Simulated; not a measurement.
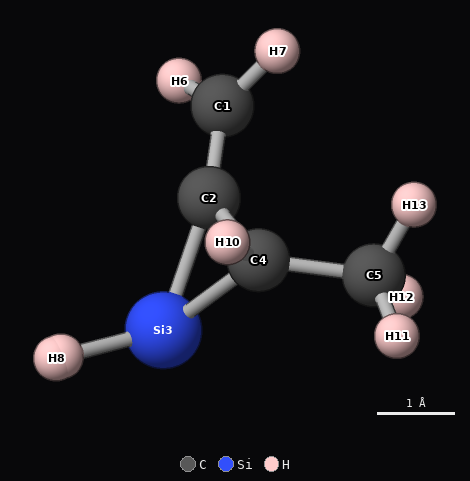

Fig. 1: The input geometry (ball-and-stick view, seen at a tilt; atoms are numbered from 1 in the order of the input).

**Single-point calculation of C$_{4}$H$_{8}$Si**

C$_{4}$H$_{8}$Si, computed with RKS wB97X-V/def2-TZVPD.

Some settings of this run were made unusual or wrong on purpose. The geometry comes from this level: PBE0-D4/def2-TZVP. Figures and captions count atoms from 1; the log counts them from 0 in places.

**Input file**
```yaml
crystal:
  periodic: [false, false, false]
  atoms:
    - {symbol: C, position_ang: [-0.932870, 1.775202, 0.398401]}
    - {symbol: C, position_ang: [-0.126461, 0.745778, 0.582748]}
    - {symbol: Si, position_ang: [0.581461, -0.642972, 1.518477]}
    - {symbol: C, position_ang: [0.665114, -0.187015, -0.299151]}
    - {symbol: C, position_ang: [-0.039009, -0.909042, -1.424213]}
    - {symbol: H, position_ang: [-1.457987, 2.240847, 1.226100]}
    - {symbol: H, position_ang: [-1.101643, 2.201175, -0.589068]}
    - {symbol: H, position_ang: [1.829610, -0.457103, 2.417957]}
    - {symbol: H, position_ang: [1.779610, -0.457103, 2.367957]}
    - {symbol: H, position_ang: [1.639121, 0.220862, -0.580615]}
    - {symbol: H, position_ang: [0.577134, -1.719417, -1.820406]}
    - {symbol: H, position_ang: [-0.983387, -1.339621, -1.082525]}
    - {symbol: H, position_ang: [-0.269616, -0.226948, -2.248792]}
basis:
  gaussian: {orbitals: def2-TZVPD, fitting: {mean_field: cc-pVTZ-jkfit}}
hamiltonian: {xc: {name: wB97X-V}, pseudopotentials: {relativity: none}}
output: {forces: true}
```

Machine: 4 threads of INTEL XEON PLATINUM @ 2.10GHz, 23 GiB of memory available, shared host.

Run as:
```bash
dft run in.yaml --threads 4 --pin off --events-out ev --progress --plain --max-ram 10444MiB
```

**Log**
```
Functional definition: wB97X-V
  name "wB97X-V"
  cite "Mardirossian & Head-Gordon, Phys. Chem. Chem. Phys. 16, 9904 (2014) doi:10.1039/C3CP54374A"
  cite "Becke, J. Chem. Phys. 107, 8554 (1997) doi:10.1063/1.475007"
  cite "Vydrov & Van Voorhis, J. Chem. Phys. 133, 244103 (2010) doi:10.1063/1.3521275"
  parameter omega = 0.3/bohr
  parameter cx = 0.167
  parameter cx1 = 0.603
  parameter cx2 = 1.194
  parameter css0 = 0.556
  parameter css1 = -0.257
  parameter cos0 = 1.219
  parameter cos1 = -1.850
  parameter b = 6.0
  parameter c = 0.01
  exchange = spin_sum(e_x_unif_sr(omega)*poly(b97_u_x, 1 - cx, cx1, cx2)) + cx*exact_x_sr(omega) + exact_x_lr(omega)
  correlation = spin_sum(e_c_pw_same_spin*poly(b97_u_same, css0, css1))
      + integral(e_c_pw_opposite_spin*poly(b97_u_opposite, cos0, cos1)) + vv10(b, c)
677 factors; integrals over basis functions are off by at most 3.4e-1 eV
677 factors; integrals over basis functions are off by at most 1.9e-4 eV
mean field evaluation 1: about -11983.3386 eV, gradient 5.2e1 eV
mean field evaluation 2: about -11985.1761 eV, gradient 4.6e1 eV
mean field evaluation 4: about -11990.2956 eV, gradient 3.0e0 eV
mean field evaluation 8: about -11990.3493 eV, gradient 1.6e-1 eV
mean field evaluation 16: about -11990.3498 eV, gradient 3.6e-4 eV
mean field -11990.34984985 eV, -440.6372296308 hartree, gradient 3.3e-5 eV, S^2 0.000000; 0 other end points of the search recorded, 0 dependent functions left out
the calculation of the forces begins
reference -11990.34984711 eV, -440.6372295302 hartree; 23, 23 occupied and 240, 240 virtual orbitals, 677 factors
Total energy: -11990.34984711 eV, -440.6372295302 hartree
Atom 0 at    -0.932870     1.775202     0.398401 Å, force    -0.083248     0.085607     0.027691 eV/Å
Atom 1 at    -0.126461     0.745778     0.582748 Å, force     1.153350     0.785019    -0.262397 eV/Å
Atom 2 at     0.581461    -0.642972     1.518477 Å, force    -6.041759    -3.623110    -1.171136 eV/Å
Atom 3 at     0.665114    -0.187015    -0.299151 Å, force     0.743196     0.970994    -0.151642 eV/Å
Atom 4 at    -0.039009    -0.909042    -1.424213 Å, force     0.091455    -0.421917     0.049668 eV/Å
Atom 5 at    -1.457987     2.240847     1.226100 Å, force     0.133580     0.171105     0.101459 eV/Å
Atom 6 at    -1.101643     2.201175    -0.589068 Å, force    -0.223490    -0.151803    -0.086242 eV/Å
Atom 7 at     1.829610    -0.457103     2.417957 Å, force  2016.243922     1.055250  2014.701545 eV/Å
Atom 8 at     1.779610    -0.457103     2.367957 Å, force -2011.918881     0.794796 -2012.971953 eV/Å
Atom 9 at     1.639121     0.220862    -0.580615 Å, force    -0.080403     0.368684    -0.247187 eV/Å
Atom 10 at     0.577134    -1.719417    -1.820406 Å, force     0.008922    -0.072136    -0.052071 eV/Å
Atom 11 at    -0.983387    -1.339621    -1.082525 Å, force    -0.038818    -0.041410     0.035599 eV/Å
Atom 12 at    -0.269616    -0.226948    -2.248792 Å, force     0.012174     0.078921     0.026666 eV/Å
Dipole moment:     0.459917     0.284434    -0.010580 e Å
```

**Outcome**

```json
{"quantity": "outcome", "value": "converged"}
{"quantity": "total energy", "value": "−11990.3498 eV"}
{"quantity": "SCF solution under orbital rotations", "value": "stable"}
{"quantity": "largest force (length of the vector)", "value": "2850.309 eV/Å"}
{"quantity": "dipole moment", "value": "2.60 D"}
{"quantity": "wall time", "value": "6.5 s (CPU time 24 s)"}
{"quantity": "peak memory", "value": "0.79 GiB"}
```

**What went wrong**

The input was spoiled on purpose: two atoms are placed far too close. The run converged all the same; its numbers are those of the faulty input and shouldn't be used.

Hardware: 4 threads of Intel Xeon Platinum 8581C. The machine was shared with other jobs. The program was a development build.
